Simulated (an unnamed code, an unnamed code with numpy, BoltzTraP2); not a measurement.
# BaAlGeH: |S| of electrons against n = N_ionised, fitted and tested on a withheld row

System: BaAlGeH, 1 Ba, 1 Al, 1 Ge and 1 H in the cell, space group P3m1. Cell as run: a = 4.329, b = 4.329, c = 5.092 Å, angles 90.0, 90.0, 120.0°, 4 atoms. From the study “What limits the mobility in BaAlGeH”.

Method: DFT PBEsol, scalar-relativistic, plane waves, PAW (unnamed code). Settings shared by all rows: cutoff 420 eV. The relaxation-time mobilities include in-scattering, computed again from the inputs after a first pass without it. The continuum model cannot tell whether a carrier traps itself on a few atoms, as holes do in many halides and oxides. Two models stand side by side: the polaron model dresses the carrier and counts polar modes alone, while the relaxation-time model keeps the bare mass and adds acoustic and impurity scattering, so their mobilities need not agree. Hellwarth's formula also reads low where kT is well under the phonon energy, by about 3kT/2ħω. These are closed-form models on parabolic, isotropic bands, good for trends.

Parabolic valleys; elastic rates added, polar scattering with in-scattering (Rode's ladder).

Results; the value marked ? is withheld:

```csv
n = N_ionised (cm⁻³),|S| of electrons (μV/K)
1.000e15,1052
1.000e16,?
1.000e17,668
1.000e18,488
1.000e19,304
1.000e20,128
```

Q: What |S| of electrons should the row at n = N_ionised = 1.000e16 cm⁻³ hold? Fit a suitable law to the other rows.

**Law.** For a non-degenerate semiconductor the Seebeck coefficient moves by (k/e) ln 10 = 198 μV/K for each decade of carriers, a straight line in log10 n. Only rows with |S| over 200 μV/K (a picked bound, near the onset of degeneracy) and past any maximum of |S| are used. In symbols, S = c0 + c1 log10 n, with |S| of electrons in μV/K.

**Fit.** Least squares on 4 rows: the means are 17.25 for log10 n and 628 for the value; the sums about the means are Sxx = 8.75 and Sxy = -1636. So c1 = Sxy/Sxx = -186.97 and c0 = 628 − c1 × 17.25 = 3853.26.

```
n = N_ionised (cm⁻³)  log10 n  computed     fit  computed − fit
            1.000e15       15      1052  1048.7             3.3
            1.000e17       17       668   674.8            -6.8
            1.000e18       18       488   487.8             0.2
            1.000e19       19       304   300.8             3.2
```

The slope is -187 μV/K a decade, 94 % of the non-degenerate 198.

**Prediction.** At n = N_ionised = 1.000e16 cm⁻³, log10 n = 16, so the law predicts 861.7 μV/K. The computed value is 857 μV/K, 4.7 below the prediction (0.6 % of it). The row lies between fitted rows, so this is an interpolation. The miss is about equal to the rms residual of the fit, 4.1.

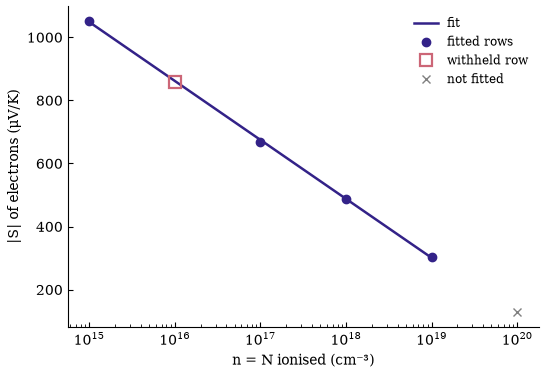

The rows, the fitted law and the withheld row.

Measured cost of this study's runs, whether or not they are used above (PBEsol, BaAlGeH, 4 atoms), all on 2 threads of AMD EPYC 9R45 (Zen 5), shared host:

| program | run | k-mesh | cutoff | dense mesh | runs | wall time |
| --- | --- | --- | --- | --- | --- | --- |
| unnamed code | SCF | 6×6×4 | 420 eV | – | 1 | 1.5 s |
| unnamed code | cell relaxation | 9×9×6 | 420 eV | – | 2 | 9.6 to 12 s each |
| unnamed code | SCF, dense-mesh levels and bands, from a saved state | 9×9×6 | 420 eV | 18×18×12 | 1 | 11 s |
| unnamed code | SCF and states at listed k-points, from a saved state | 9×9×6 | 420 eV | – | 3 | 2.3 to 7.4 s each |
| BoltzTraP2 | BoltzTraP2 interpolation and integration | – | – | 18×18×12 | 1 | 3.3 s |
| unnamed code | relaxation of atoms and states at listed k-points | 6×6×4 | 420 eV | – | 6 | 4.3 to 7.4 s each |
| unnamed code | DFPT phonons | 9×9×6 | 420 eV | – | 1 | 67 s |

[Launcher and loader lines and one remark on files are left out of these logs.]

[Logs are printed without paths, hosts, clocks, repeated set-up lines and the standing remarks that a program may print on its own settings, such as how far it seeks lower states.]

[Hosts, paths, dates, database ids (printed as entryN), source tags and the programs' standing remarks are cut or masked in the printed files.]
